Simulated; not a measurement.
**CdClH₆NSi₂: one molecule under many settings**

How do the results and run time of CdClH₆NSi₂ respond when the settings are drawn wide?

Computed with an electronic-structure code, Gaussian basis. Level: the settings change from run to run.

1 further run of the same task is left out (for a known fault of the program). Runs told in other sessions of the task aren't counted.

## 1. The molecule

An earlier PBE0-D4 in a triple-zeta def2 set relaxation fixed the geometry. Cd takes a core potential in def2 sets; no spin-orbit term is included.

11 atoms, charge 0, spin multiplicity 1.

Atoms are counted from 1 here; the program's logs count them from 0.

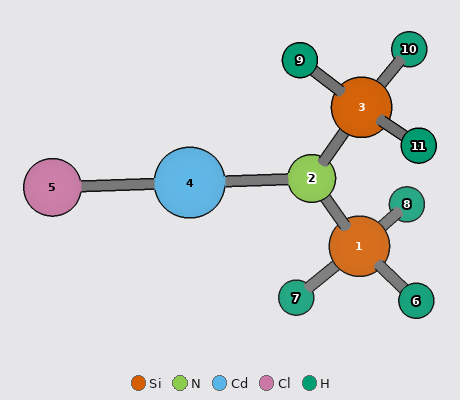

The geometry (silicon orange, nitrogen green, cadmium blue, chlorine pink, hydrogen teal); atoms are numbered from 1 in the order of the file.

## 2. RPBE/def2-TZVP

This run has charge +1, multiplicity 2, D4 dispersion, high accuracy, the search for lower states set to full.

Contents of in.yaml:

```yaml
crystal:
  periodic: [false, false, false]
  atoms:
    - {symbol: Si, position_ang: [-1.155250, -0.069918, 1.188126]}
    - {symbol: N, position_ang: [-0.039171, 0.052096, -0.117574]}
    - {symbol: Si, position_ang: [1.595685, -0.484579, -0.049762]}
    - {symbol: Cd, position_ang: [-0.688208, 0.876255, -1.835984]}
    - {symbol: Cl, position_ang: [-1.417765, 1.803079, -3.767713]}
    - {symbol: H, position_ang: [-0.698041, 0.685611, 2.388483]}
    - {symbol: H, position_ang: [-2.462873, 0.498181, 0.748437]}
    - {symbol: H, position_ang: [-1.377143, -1.483254, 1.605175]}
    - {symbol: H, position_ang: [2.239408, -0.210590, -1.367521]}
    - {symbol: H, position_ang: [1.694587, -1.946278, 0.222885]}
    - {symbol: H, position_ang: [2.374172, 0.222495, 1.006047]}
basis:
  gaussian: {orbitals: def2-TZVP}
total_charge: 1
magnetization: {spin_polarized: true, initial_magnetization: 1}
hamiltonian: {xc: {name: RPBE}, dispersion: d4}
accuracy: high
scf: {lower_state_search: full}
output: {forces: true}
```

Command:

```sh
> dft run in.yaml --threads 4 --pin off --events-out ev --progress --plain --max-ram 11315MiB
```

What it wrote:

```text
Functional definition: RPBE
  name "RPBE"
  cite "Hammer, Hansen & Nørskov, Phys. Rev. B 59, 7413 (1999) doi:10.1103/PhysRevB.59.7413"
  cite "Perdew, Burke & Ernzerhof, Phys. Rev. Lett. 77, 3865 (1996) doi:10.1103/PhysRevLett.77.3865"
  parameter kappa = 0.804
  parameter beta = 0.06672455060314922
  exchange = rpbe_x(kappa = kappa, mu = beta*pi^2/3)
  correlation = pbe_c(beta = beta)
4035 factors; integrals over basis functions are off by at most 5.2e-8 eV
mean field evaluation 1: about -34399.7467 eV, gradient 7.3e1 eV
mean field evaluation 2: about -34399.7340 eV, gradient 7.3e1 eV
mean field evaluation 4: about -34414.2623 eV, gradient 3.8e1 eV
mean field evaluation 8: about -34424.5432 eV, gradient 1.4e0 eV
mean field evaluation 16: about -34424.5508 eV, gradient 9.7e-3 eV
mean field evaluation 32: about -34424.5508 eV, gradient 7.0e-8 eV
mean field evaluation 64: about -34423.4048 eV, gradient 4.2e0 eV
mean field evaluation 96: about -34369.8184 eV, gradient 9.5e1 eV
mean field evaluation 128: about -34424.5508 eV, gradient 4.1e-7 eV
mean field evaluation 160: about -34424.5508 eV, gradient 3.9e-7 eV
mean field evaluation 192: about -34424.5508 eV, gradient 9.3e-7 eV
mean field evaluation 224: about -34424.5508 eV, gradient 8.5e-7 eV
mean field evaluation 256: about -34424.5508 eV, gradient 3.9e-7 eV
mean field evaluation 288: about -34424.5508 eV, gradient 2.5e-6 eV
mean field evaluation 320: about -34424.5508 eV, gradient 3.3e-6 eV
mean field -34424.55078555 eV, -1265.0789075704 hartree, gradient 7.0e-8 eV, S^2 0.754040; 15 other end points of the search recorded, 0 dependent functions left out
the calculation of the forces begins
reference -34424.55079072 eV, -1265.0789077603 hartree; 39, 38 occupied and 179, 180 virtual orbitals, 4035 factors
Total energy: -34425.49604319 eV, -1265.1136451480 hartree
Atom 0 at    -1.155250    -0.069918     1.188126 Å, force    -1.745705     0.132579     1.145526 eV/Å
Atom 1 at    -0.039171     0.052096    -0.117574 Å, force     0.069950    -0.088532     0.185108 eV/Å
Atom 2 at     1.595685    -0.484579    -0.049762 Å, force     1.978024    -0.428663    -0.530072 eV/Å
Atom 3 at    -0.688208     0.876255    -1.835984 Å, force    -0.368481     0.468053    -0.975653 eV/Å
Atom 4 at    -1.417765     1.803079    -3.767713 Å, force    -0.020349     0.025743    -0.053846 eV/Å
Atom 5 at    -0.698041     0.685611     2.388483 Å, force     0.349150     0.098965     0.056402 eV/Å
Atom 6 at    -2.462873     0.498181     0.748437 Å, force     0.061871     0.029459    -0.134319 eV/Å
Atom 7 at    -1.377143    -1.483254     1.605175 Å, force     0.232702    -0.273499    -0.077787 eV/Å
Atom 8 at     2.239408    -0.210590    -1.367521 Å, force    -0.130529     0.058488    -0.047745 eV/Å
Atom 9 at     1.694587    -1.946278     0.222885 Å, force    -0.271594    -0.197513     0.149153 eV/Å
Atom 10 at     2.374172     0.222495     1.006047 Å, force    -0.155038     0.174919     0.283234 eV/Å
Dipole moment:     0.345562    -0.438820     0.914929 e Å
```

It took 1.8 min on 4 threads of Arm Neoverse V1, shared host; peak memory 1.4 GiB.

Largest force 2.092 eV/Å, ⟨S²⟩ 0.754.

## 3. PBE0-DH/def2-TZVPP

Options: the search for lower states set to full.

Edit in.yaml of step 2 so:

```diff
@@ -15,7 +15,4 @@
 basis:
-  gaussian: {orbitals: def2-TZVP}
-total_charge: 1
-magnetization: {spin_polarized: true, initial_magnetization: 1}
-hamiltonian: {xc: {name: RPBE}, dispersion: d4}
-accuracy: high
+  gaussian: {orbitals: def2-TZVPP}
+hamiltonian: {xc: {name: PBE0-DH}}
 scf: {lower_state_search: full}
```

Launched as before.

What it wrote:

```text
Functional definition: PBE0-DH
  name "PBE0-DH"
  cite "Brémond & Adamo, J. Chem. Phys. 135, 024106 (2011) doi:10.1063/1.3604569"
  cite "Perdew, Burke & Ernzerhof, Phys. Rev. Lett. 77, 3865 (1996) doi:10.1103/PhysRevLett.77.3865"
  parameter a = 1/2
  parameter c = 1/8
  exchange = (1 - a)*pbe_x + a*exact_x
  correlation = (1 - c)*pbe_c + c*(mp2_os + mp2_ss)
1765 factors; integrals over basis functions are off by at most 1.2e-3 eV
mean field evaluation 1: about -34408.0908 eV, gradient 5.6e1 eV
mean field evaluation 2: about -34408.3513 eV, gradient 5.7e1 eV
mean field evaluation 4: about -34414.4307 eV, gradient 9.1e0 eV
mean field evaluation 8: about -34414.6223 eV, gradient 7.5e-1 eV
mean field evaluation 16: about -34414.6233 eV, gradient 2.2e-4 eV
mean field evaluation 32: about -34414.6232 eV, gradient 1.7e-1 eV
mean field evaluation 64: about -34414.6233 eV, gradient 3.5e-5 eV
mean field -34414.62328650 eV, -1264.7140787092 hartree, gradient 7.7e-6 eV, S^2 0.000000; 2 other end points of the search recorded, 0 dependent functions left out
16 core orbitals not correlated, not the lowest: weight in the atoms' cores, before any rotation towards them, 1.000 or more for the frozen orbitals, at most 0.000 for the correlated occupied ones
reference -34414.62331297 eV, -1264.7140796823 hartree; 23, 23 occupied and 258, 258 virtual orbitals, 1765 factors
second order -44.39401831 eV of doubles, -0.00000000 eV of singles
the calculation of the forces begins
Total energy: -34420.17256526 eV, -1264.9180109425 hartree
Atom 0 at    -1.155250    -0.069918     1.188126 Å, force     0.041808    -0.006224    -0.020311 eV/Å
Atom 1 at    -0.039171     0.052096    -0.117574 Å, force    -0.006820     0.008941    -0.018149 eV/Å
Atom 2 at     1.595685    -0.484579    -0.049762 Å, force    -0.042891     0.006537     0.017796 eV/Å
Atom 3 at    -0.688208     0.876255    -1.835984 Å, force     0.001694    -0.001818     0.004375 eV/Å
Atom 4 at    -1.417765     1.803079    -3.767713 Å, force     0.044904    -0.057199     0.118947 eV/Å
Atom 5 at    -0.698041     0.685611     2.388483 Å, force    -0.040415    -0.055856    -0.086928 eV/Å
Atom 6 at    -2.462873     0.498181     0.748437 Å, force     0.088093    -0.037541     0.028526 eV/Å
Atom 7 at    -1.377143    -1.483254     1.605175 Å, force     0.010666     0.106570    -0.027882 eV/Å
Atom 8 at     2.239408    -0.210590    -1.367521 Å, force    -0.043977    -0.017599     0.087955 eV/Å
Atom 9 at     1.694587    -1.946278     0.222885 Å, force    -0.001001     0.108316    -0.022593 eV/Å
Atom 10 at     2.374172     0.222495     1.006047 Å, force    -0.052060    -0.054126    -0.081735 eV/Å
Dipole moment:     0.068367    -0.086885     0.181031 e Å
```

Run time: 43 s. Hardware: 4 threads of Arm Neoverse V1, shared host; peak memory 1.1 GiB.

Largest force 0.139 eV/Å, dipole 1.02 D.

## 4. wB97M-V/STO-3G

This run has atoms shaken by 0.08 Å.

Contents of in.yaml:

```yaml
crystal:
  periodic: [false, false, false]
  atoms:
    - {symbol: Si, position_ang: [-1.165352, -0.163538, 1.054087]}
    - {symbol: N, position_ang: [0.022351, 0.142570, -0.140761]}
    - {symbol: Si, position_ang: [1.783403, -0.430327, 0.033833]}
    - {symbol: Cd, position_ang: [-0.730045, 0.852567, -1.740397]}
    - {symbol: Cl, position_ang: [-1.610233, 1.867496, -3.735394]}
    - {symbol: H, position_ang: [-0.637397, 0.686897, 2.417973]}
    - {symbol: H, position_ang: [-2.421030, 0.386854, 0.710953]}
    - {symbol: H, position_ang: [-1.284570, -1.579497, 1.741943]}
    - {symbol: H, position_ang: [2.229143, -0.155308, -1.423791]}
    - {symbol: H, position_ang: [1.706196, -1.951130, 0.287687]}
    - {symbol: H, position_ang: [2.373800, 0.282364, 1.068747]}
basis:
  gaussian: {orbitals: STO-3G}
hamiltonian: {xc: {name: wB97M-V}}
```

The command is unchanged.

What it wrote:

```text
Functional definition: wB97M-V
  name "wB97M-V"
  cite "Mardirossian & Head-Gordon, J. Chem. Phys. 144, 214110 (2016) doi:10.1063/1.4952647"
  cite "Becke, J. Chem. Phys. 107, 8554 (1997) doi:10.1063/1.475007"
  cite "Vydrov & Van Voorhis, J. Chem. Phys. 133, 244103 (2010) doi:10.1063/1.3521275"
  # Of w^i u^j: cxij and so on, Table III.
  parameter omega = 0.3/bohr
  parameter cx = 0.15
  parameter cx01 = 1.007
  parameter cx10 = 0.259
  parameter css00 = 0.443
  parameter css04 = -1.437
  parameter css10 = -4.535
  parameter css20 = -3.390
  parameter css43 = 4.278
  parameter cos00 = 1.000
  parameter cos10 = 1.358
  parameter cos20 = 2.924
  parameter cos21 = -8.812
  parameter cos60 = -1.390
  parameter cos61 = 9.142
  parameter b = 6.0
  parameter c = 0.01
  gx(w, u) = 1 - cx + cx01*u + cx10*w
  gss(w, u) = css00 + css04*u^4 + css10*w + css20*w^2 + css43*w^4*u^3
  gos(w, u) = cos00 + cos10*w + (cos20 + cos21*u)*w^2 + (cos60 + cos61*u)*w^6
  exchange = spin_sum(e_x_unif_sr(omega)*gx(b97_w, b97_u_x)) + cx*exact_x_sr(omega) + exact_x_lr(omega)
  correlation = spin_sum(e_c_pw_mod_same_spin*gss(b97_w, b97_u_same))
      + integral(e_c_pw_mod_opposite_spin*gos(b97_w_opposite, b97_u_opposite)) + vv10(b, c)
802 factors; integrals over basis functions are off by at most 2.7e-4 eV
237 factors; integrals over basis functions are off by at most 9.9e-6 eV
mean field evaluation 1: about -176840.9518 eV, gradient 3.1e1 eV
mean field evaluation 2: about -176843.3175 eV, gradient 2.4e1 eV
mean field evaluation 4: about -176844.8930 eV, gradient 7.8e-1 eV
mean field evaluation 8: about -176844.8706 eV, gradient 1.3e-2 eV
mean field -176844.87057167 eV, -6498.9291237502 hartree, gradient 4.9e-5 eV, S^2 0.000000; 0 other end points of the search recorded, 0 dependent functions left out
reference -176844.87060712 eV, -6498.9291250532 hartree; 53, 53 occupied and 12, 12 virtual orbitals, 802 factors
Total energy: -176844.87060712 eV, -6498.9291250532 hartree
```

Wall time 6 s (4 threads of Arm Neoverse V1, shared host); peak memory 0.32 GiB.

## 5. B3LYP/ANO-RCC-VTZP

Set apart from the defaults: multiplicity 3.

Contents of in.yaml:

```yaml
crystal:
  periodic: [false, false, false]
  atoms:
    - {symbol: Si, position_ang: [-1.155250, -0.069918, 1.188126]}
    - {symbol: N, position_ang: [-0.039171, 0.052096, -0.117574]}
    - {symbol: Si, position_ang: [1.595685, -0.484579, -0.049762]}
    - {symbol: Cd, position_ang: [-0.688208, 0.876255, -1.835984]}
    - {symbol: Cl, position_ang: [-1.417765, 1.803079, -3.767713]}
    - {symbol: H, position_ang: [-0.698041, 0.685611, 2.388483]}
    - {symbol: H, position_ang: [-2.462873, 0.498181, 0.748437]}
    - {symbol: H, position_ang: [-1.377143, -1.483254, 1.605175]}
    - {symbol: H, position_ang: [2.239408, -0.210590, -1.367521]}
    - {symbol: H, position_ang: [1.694587, -1.946278, 0.222885]}
    - {symbol: H, position_ang: [2.374172, 0.222495, 1.006047]}
basis:
  gaussian: {orbitals: ANO-RCC-VTZP}
magnetization: {spin_polarized: true, initial_magnetization: 2}
hamiltonian: {xc: {name: B3LYP}}
```

Launched as before.

What it wrote:

```text
Functional definition: B3LYP
  name "B3LYP"
  cite "Stephens, Devlin, Chabalowski & Frisch, J. Phys. Chem. 98, 11623 (1994) doi:10.1021/j100096a001"
  cite "Becke, Phys. Rev. A 38, 3098 (1988) doi:10.1103/PhysRevA.38.3098"
  cite "Lee, Yang & Parr, Phys. Rev. B 37, 785 (1988) doi:10.1103/PhysRevB.37.785"
  cite "Vosko, Wilk & Nusair, Can. J. Phys. 58, 1200 (1980) doi:10.1139/p80-159"
  parameter a0 = 0.2
  parameter ax = 0.72
  parameter ac = 0.81
  exchange = (1 - a0 - ax)*slater_x + ax*b88_x + a0*exact_x
  correlation = (1 - ac)*vwn_rpa_c + ac*lyp_c
2379 factors; their error is unknown
mean field evaluation 1: about -182143.3783 eV, gradient 5.7e1 eV
mean field evaluation 2: about -181950.0239 eV, gradient 1.5e2 eV
mean field evaluation 4: about -182157.3909 eV, gradient 2.2e1 eV
mean field evaluation 8: about -182160.1963 eV, gradient 8.8e-1 eV
mean field evaluation 16: about -182160.4825 eV, gradient 2.7e-3 eV
mean field evaluation 32: about -182160.3527 eV, gradient 1.9e0 eV
mean field -182160.48248265 eV, -6694.2742584277 hartree, gradient 4.7e-5 eV, S^2 2.006895; 6 other end points of the search recorded, 0 dependent functions left out
reference -182160.48283838 eV, -6694.2742715005 hartree; 54, 52 occupied and 230, 232 virtual orbitals, 2379 factors
Total energy: -182160.48283838 eV, -6694.2742715005 hartree
Relativity: scalar
```

It took 79 s on 4 threads of Arm Neoverse V1, shared host; peak memory 2.4 GiB.

⟨S²⟩ 2.007.

[end of part 1 of 2]
